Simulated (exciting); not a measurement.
Consider AgI, space group F-43m.

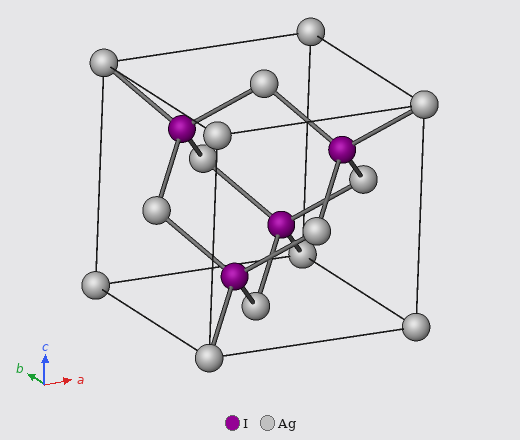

The structure (iodine purple, silver light grey). Bonds to atoms that aren't drawn are left out. Some periodic images of atoms are drawn too.

```xyz
2
Lattice="0.0000 3.2365 3.2365 3.2365 0.0000 3.2365 3.2365 3.2365 0.0000" Properties=species:S:1:pos:R:3 pbc="T T T"
I     4.8548    4.8548    4.8548
Ag    0.0000    0.0000    0.0000
```

Absorber: atom 1, with 4 Ag at 2.80 Å (tetrahedral, site symmetry -43m). Method: exciting, all-electron LAPW+lo, PBE, exchange and screened direct term (singlet BSE), 4×4×4 shifted k points, 25 conduction bands, |G+q| up to 3 bohr⁻¹ (2 in the exchange term), full RPA screening with nempty = 50, Lorentzian half width 1.54 eV.

The database entry behind the starting cell differs from later determinations by our own check (about 0.3 % short), so it need not match the best structure at ambient conditions.

**Question.** Predict the I L₃ near-edge structure at this level.

Bound core exciton? Undecided on this mesh: the first bright state (over 5 % of the brightest) lies at -0.01 eV from the Kohn–Sham onset and at -0.55 eV from the lowest bare transition of its own mesh. Maxima (height): 9.1 eV (1.00) and 17.0 eV (0.73).

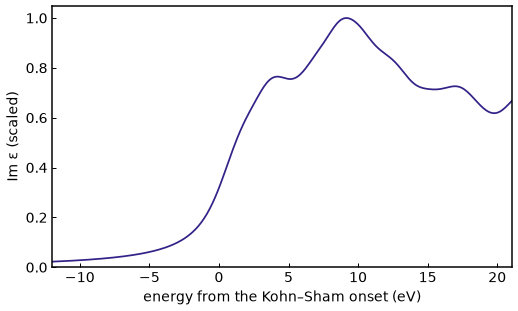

Energy from the Kohn–Sham onset, core level to the lowest empty state found on the meshes used; Im ε in relative units.

Binding energies aren't converged on 64 k points, and fine structure above the first lines is partly noise of the mesh. The kernel cutoff is low for a compact core orbital, so the effect of exchange is a lower bound. The zero comes from the unshifted 4×4×4 ground-state mesh; it is exact only where the band minimum lies on that mesh. The conduction states carry no spin here, so the exchange coupling to the spinor core hole is only partly held. This core level is treated alone, with no coupling to its spin–orbit partner. The Kohn–Sham onset, 4474 eV, is no photon energy (tabulated edge of the element: 4557 eV): the scale needs a rigid shift. Bands and screening come from semilocal DFT, whose small gap overscreens. Vibrations and energy-dependent lifetimes are left out. The structure is a published determination, not relaxed.

Measured cost of this study's runs, whether or not they are used above (exciting, PBE, LAPW, AgI, 2 atoms, k-mesh 4×4×4), all on 4 MPI ranks of Arm Neoverse V1, shared host:

| run | empty bands | runs | wall time |
| --- | --- | --- | --- |
| SCF | – | 2 | 20 to 26 s each |
| core-level BSE | 25 | 1 | 14 min |

Each time is that of one step. Some steps read the files of earlier runs, which need not all be listed here.

[Banner, clock and machine lines of the logs are left out without a mark of their own.]

[Logs are printed without paths, hosts, clocks, repeated set-up lines and the standing remarks that a program may print on its own settings, such as how far it seeks lower states.]

[Hosts, paths, dates, database ids (printed as entryN), source tags and the programs' standing remarks are cut or masked in the printed files.]
